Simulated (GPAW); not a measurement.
# The band structure of MgS

MgS in the cubic space group F4̄3m, a = 5.666 Å. These bands were calculated in GPAW with the LDA functional (a plane-wave cutoff of 450 eV). Dots are the computed points. Zero is the top of the valence band.

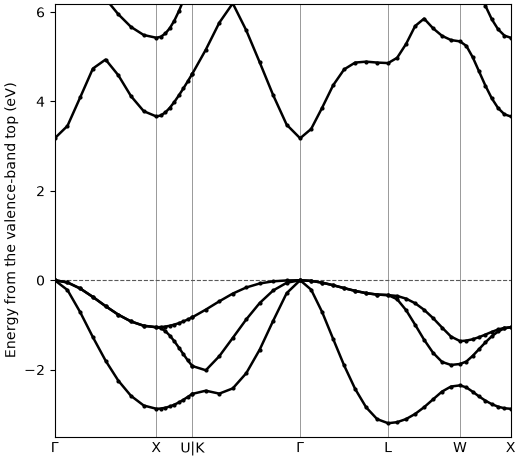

Both band edges lie at Γ on this path. The gap is 3.18 eV and direct on this path, to within 0.01 eV. The uppermost set of filled bands, three in number, spans 3.2 eV on these lines. Gaps from LDA tend to fall short of measured ones, often by a third or more. This is not the usual form of MgS, which has the space group Fm3̄m.

| point | highest filled (eV) | lowest empty (eV) | difference (eV) |
| --- | --- | --- | --- |
| Γ | 0.00 | 3.18 | 3.18 |
| X | −1.05 | 3.66 | 4.71 |
| U | −0.83 | 4.62 | 5.45 |
| K | −0.83 | 4.62 | 5.45 |
| L | −0.33 | 4.86 | 5.19 |
| W | −1.36 | 5.34 | 6.70 |

Measured cost of this study's runs, whether or not they are used above (GPAW, LDA, MgS, 2 atoms, cutoff 450 eV), all on 4 MPI ranks of Arm Neoverse V2, shared host:

| run | k-mesh | wall time |
| --- | --- | --- |
| SCF | 8×8×8 | 3.4 s |
| bands | – | 4.3 s |

Each time is that of one step. Some steps read the files of earlier runs, which need not all be listed here.
